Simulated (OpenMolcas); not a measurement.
**Re⁶⁺ among point charges: CASSCF and CASPT2 levels and susceptibility**

Aim: the splitting of the states of Re⁶⁺ in the field of 4 point charges, its lowest levels with spin-orbit coupling and its magnetic susceptibility.

Method: state-averaged CASSCF and CASPT2, spin-orbit coupling by RASSI with atomic mean-field integrals. Code: OpenMolcas 26.06.

### 1 What is computed

```
Species                           : Re⁶⁺ (rhenium, Z = 75, 69 electrons)
Basis                             : ANO-RCC-VDZP [7s6p4d2f1g], 68 functions
Scalar Hamiltonian                : DKH2, point nucleus
Inactive shells                   : 1s 2s 2p 3s 3p 3d 4s 4p 4d 4f 5s 5p
Active space                      : 1 electron in 5 orbitals (5d)
Some configurations of this space : 5d
Orbitals                          : optimised for each spin and parity, averaged over all roots
```

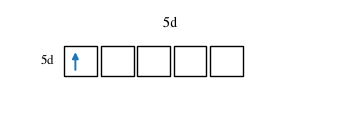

Occupation of the outer shells (arrows by Hund's rule).

The ion sits among 4 point charges of -1 e arranged as a tetrahedron (Td), 2.04 Å from the ion.

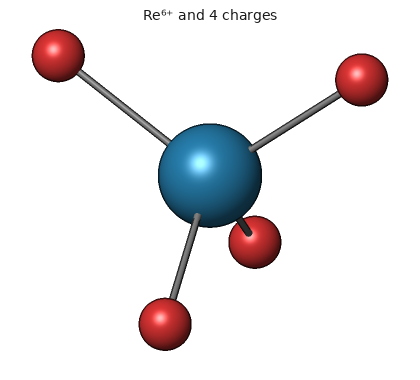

The ion and the point charges (red).

The work runs as a chain of OpenMolcas steps in one folder; each step below is one input file. Labels, J, g values, rates, χT and fits are worked out afterwards by a script from the matrices that RASSI stores.

### 2 GATEWAY and SEWARD: basis and integrals

a.inp reads:

```
&GATEWAY
Coord
1

Re 0.0 0.0 0.0
Basis=ANO-RCC-VDZP
Group=NoSym
NoMove
AngMom=0.0 0.0 0.0
AMFI
XField
4 Angstrom 0
1.177795 1.177795 1.177795 -1.000000
1.177795 -1.177795 -1.177795 -1.000000
-1.177795 1.177795 -1.177795 -1.000000
-1.177795 -1.177795 1.177795 -1.000000
&SEWARD
```

What it wrote:

```text
Basis set label: RE.ANO-RCC...7S6P4D2F1G.

      Electronic valence basis set:
      ------------------
      Associated Effective Charge  75.000000 au
      Associated Actual Charge     75.000000 au
      Nuclear Model: Point charge

      Shell  nPrim  nBasis  Cartesian Spherical Contaminant
         s      24       7        X
         p      21       6        X
         d      15       4                 X
         f      11       2                 X
         g       4       1                 X
                  Relativistic Douglas-Kroll-Hess integrals:
                    - DKH order of Hamiltonian: 2
                    - DKH order of Properties : 0
                  Atomic mean-field integrals
```

### 3 Reference wave functions, doublets, 5 roots

a.inp reads:

```
&RASSCF
FileOrb=start.orb
Symmetry=1
Spin=2
nActEl=1 0 0
Inactive=34
Ras2=5
CIRoot=5 5 1
SDav=5
CIMx=300
Iter=120 100
PrWF=0.3
OrbListing=Nothing
MaxOrb=0
>>> COPY $Project.JobIph JOB001
```

start.orb holds the contracted functions of the basis, ordered by shell, or the orbitals of the step before.

What it wrote, cut to the lines that bear on the results:

```text
[...]
      Number of active orbitals                  5
[...]
      Spin quantum number                      0.5
[...]
      Active orbitals                            5
[...]
      Number of CSFs                             5
      Number of root(s) required                 5
[...]
      Convergence after  8 iterations
[...]
      Natural orbitals and occupation numbers for root  1
      sym 1:   0.000000   0.000000   0.000000  -0.000000   1.000000
      Natural orbitals and occupation numbers for root  2
      sym 1:   0.000000   0.000000   1.000000  -0.000000  -0.000000
      Natural orbitals and occupation numbers for root  3
      sym 1:   0.000000   0.000000   0.000000   1.000000   0.000000
::    RASSCF root number  1 Total energy: -16675.18756348
::    RASSCF root number  2 Total energy: -16675.18756348
::    RASSCF root number  3 Total energy: -16675.17916455
::    RASSCF root number  4 Total energy: -16675.17916455
::    RASSCF root number  5 Total energy: -16675.17916455
```

### 4 RASSI: spin-orbit coupling between the states

a.inp reads:

```
&RASSI
NrOfJobIphs=1 5
1 2 3 4 5
IphNames
JOB001
EJob
SpinOrbit
DIPRint=1.0
SOCoupling=1000.0
Subsets=2
Property=9
'ANGMOM' 1 'ANGMOM' 2 'ANGMOM' 3 'MLTPL  1' 1 'MLTPL  1' 2 'MLTPL  1' 3
'AMFI' 1 'AMFI' 2 'AMFI' 3
SOProperty=3
'ANGMOM' 1 'ANGMOM' 2 'ANGMOM' 3
```

What it wrote, cut to the lines that bear on the results:

```text
SPIN-FREE ENERGIES:
  (Shifted by EMIN (a.u.) =     -16675.1875634844)
 SF State       Relative EMIN(au)   Rel lowest level(eV)    D:o, cm**(-1)      L_eff
     1             0.0000000000        0.0000000000              0.0000         2.0
     2             0.0000000000        0.0000000000              0.0000         2.0
     3             0.0083989365        0.2285467061           1843.3535         2.0
     4             0.0083989365        0.2285467061           1843.3535         2.0
     5             0.0083989365        0.2285467061           1843.3535         2.0
     Dipole printing threshold changed to   1.00000000E+00
[...]
Eigenvalues of complex Hamiltonian:
   -----------------------------------
  (Shifted by EMIN (a.u.) =     -16675.1875634844)
 SO State       Relative EMIN(au)   Rel lowest level(eV)    D:o, cm**(-1)     J-value
     1            -0.0288704625        0.0000000000              0.0000         1.2
     2            -0.0288704625        0.0000000000              0.0000         1.1
     3            -0.0288704625        0.0000000000              0.0000         1.4
     4            -0.0288704625        0.0000000000              0.0000         0.9
     5             0.0260484153        1.4944187970          12053.3005         2.2
     6             0.0260484153        1.4944187970          12053.3005         1.6
     7             0.0260484153        1.4944187970          12053.3005         2.2
     8             0.0260484153        1.4944187970          12053.3005         1.6
     9             0.0308409041        1.6248290598          13105.1302         2.0
    10             0.0308409041        1.6248290598          13105.1302         2.0
Weights of the five most important spin-orbit-free states for each spin-orbit state.
[...]
```

These steps: 2.1 s of run time, 1 thread, shared host.

States without spin-orbit coupling:

| state | degeneracy | E (cm-1) | free-ion L (%) |
| --- | --- | --- | --- |
| 2E | 2 | 0 | D (100) |
| 2T2 | 3 | 1843 | D (100) |

With spin-orbit coupling:

```
E (cm-1)  Degeneracy  Label  2S+1               g
     0.0           4     Γ8     2                
   12053           4     Γ8     2                
   13105           2     Γ7     2  2.00 2.00 2.00
```

Principal g values are given for doublets only; a zero marks a field direction without first-order Zeeman splitting.

Powder χT (cm³ K/mol): 0.29 at 2 K, 0.29 at 5 K, 0.29 at 10 K, 0.29 at 20 K, 0.29 at 50 K, 0.29 at 100 K, 0.29 at 150 K, 0.29 at 200 K, 0.29 at 250 K, 0.30 at 300 K.

A ligand-field fit to the states below 45000 cm-1 gives 10Dq = -1843 cm-1, the gap between the two states.

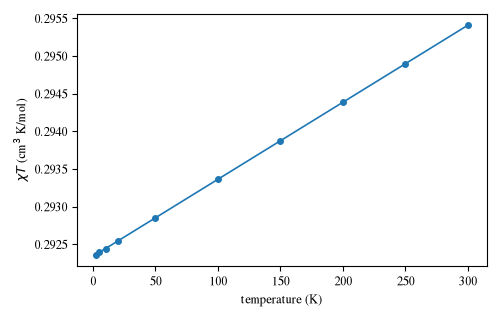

χT against temperature.

### 5 CASPT2: IPEA 0.25, imaginary shift 0.1 (closed shells correlated: 4f 5s 5p)

a.inp reads:

```
>>> COPY JOB001 $Project.JobIph
&CASPT2
Multistate=5 1 2 3 4 5
NoMult
Frozen=23
IPEA=0.25
Imaginary=0.1
MaxIter=60
WThr=0.0 0.3 0.05
PrWF=0.5
NoMix
```

What it wrote:

```text
Orbital specifications:
      -----------------------

      Symmetry species                           1
                                                 a
      Frozen orbitals                           23
      Inactive orbitals                         11
      Active orbitals                            5
      Secondary orbitals                        29
      Deleted orbitals                           0
      Number of basis functions                 68
Type of calculation                        SS-CASPT2
      Fock operator                              state-specific
      IPEA shift                                 0.25
      Real shift                                 0.00
      Imaginary shift                            0.10
      The input orbitals will be transformed to quasi-canonical
Reference energy:      -16675.1875634844
      E2 (Non-variational):      -0.6805391918
      Shift correction:          -0.0000787803
      E2 (Variational):          -0.6806179721
      Total energy:          -16675.8681814566
      Residual norm:              0.0000000645
      Reference weight:           0.94004
      Contributions to the CASPT2 correlation energy
      Active & Virtual Only:         -0.0000000002
      One Inactive Excited:          -0.0457039582
      Two Inactive Excited:          -0.6348352335
Reference energy:      -16675.1875634844
      E2 (Non-variational):      -0.6805064470
      Shift correction:          -0.0000787296
      E2 (Variational):          -0.6805851766
      Total energy:          -16675.8681486610
      Residual norm:              0.0000000641
      Reference weight:           0.94005
      Contributions to the CASPT2 correlation energy
      Active & Virtual Only:         -0.0000000002
      One Inactive Excited:          -0.0456701640
      Two Inactive Excited:          -0.6348362828
::    CASPT2 Root  1     Total energy: -16675.86818146
::    CASPT2 Root  2     Total energy: -16675.86814866
::    CASPT2 Root  3     Total energy: -16675.86017330
::    CASPT2 Root  4     Total energy: -16675.86017325
::    CASPT2 Root  5     Total energy: -16675.85978295
```

This run took 1.6 s in all on 1 thread, shared host.

SS-CASPT2: lowest energy less the reference's lowest, -0.6806 hartree; reference weights 0.940.

States without spin-orbit coupling:

| state | degeneracy | E (cm-1) | free-ion L (%) |
| --- | --- | --- | --- |
| 2E | 2 | 0 | D (100) |
| 2T2 | 3 | 1783 | D (100) |

With spin-orbit coupling:

| E (cm-1) | Degeneracy | Label | 2S+1 | g |
| --- | --- | --- | --- | --- |
| 0 | 4 | Γ8 | 2 |  |
| 12060 | 4 | Γ8 | 2 |  |
| 13080 | 2 | Γ7 | 2 | 2.00 2.00 2.00 |

Powder χT (cm³ K/mol): 0.29 at 2 K, 0.29 at 5 K, 0.29 at 10 K, 0.29 at 20 K, 0.29 at 50 K, 0.29 at 100 K, 0.29 at 150 K, 0.29 at 200 K, 0.30 at 250 K, 0.30 at 300 K.

A ligand-field fit to the states below 45000 cm-1 gives 10Dq = -1783 cm-1, the gap between the two states.

### 6 The methods side by side

A. CASSCF
B. SS-CASPT2, IPEA 0.25, imaginary shift 0.1 (closed shells correlated: 4f 5s 5p)

| method | ground state | first state of that spin (cm-1) | first gap with spin-orbit (cm-1) | χT at 300 K |
| --- | --- | --- | --- | --- |
| A | 2E | 2T2 1843 | 12053.3 | 0.30 |
| B | 2E | 2T2 1783 | 12056.6 | 0.30 |

### 7 Outcome

| quantity | value |
| --- | --- |
| method | SS-CASPT2, IPEA 0.25, imaginary shift 0.1 (closed shells correlated: 4f 5s 5p) |
| spin-free ground state | 2E, 2-fold in its orbital part |
| first state of the same spin within the active space | 2T2 at 1780 cm⁻¹ |
| lowest level | 4-fold Γ8 |
| next level | 12056.6 cm⁻¹ |
| χT at 300 K | 0.30 cm³ K/mol |
| effective moment at 300 K | 1.54 μB |

Cost by method:

| method | time of its own steps | time with the reference |
| --- | --- | --- |
| A. CASSCF | 2.1 s | 2.1 s |
| B. SS-CASPT2, IPEA 0.25, imaginary shift 0.1, +4f 5s 5p | 1.6 s | 3.7 s |

Times are of one thread on a shared host.

What this shows: The spin-free ground state (2E) comes to 100 % from free-ion D terms and keeps the highest spin of the shell. χT at 300 K is 0.30, against 0.38 cm³ K/mol for the spin alone, so orbital moment lowers it. A ligand-field fit to the states below 45000 cm-1 gives 10Dq = -1783 cm-1, the gap between the two states. CASPT2 does not keep the components of a term degenerate, and the means are used. An orbital doublet at a regular site is open to a Jahn-Teller distortion, which this geometry leaves out. The field of point charges can differ much from that of real complexes. Point charges carry no covalency, so the field is a model and not that of real ligands.
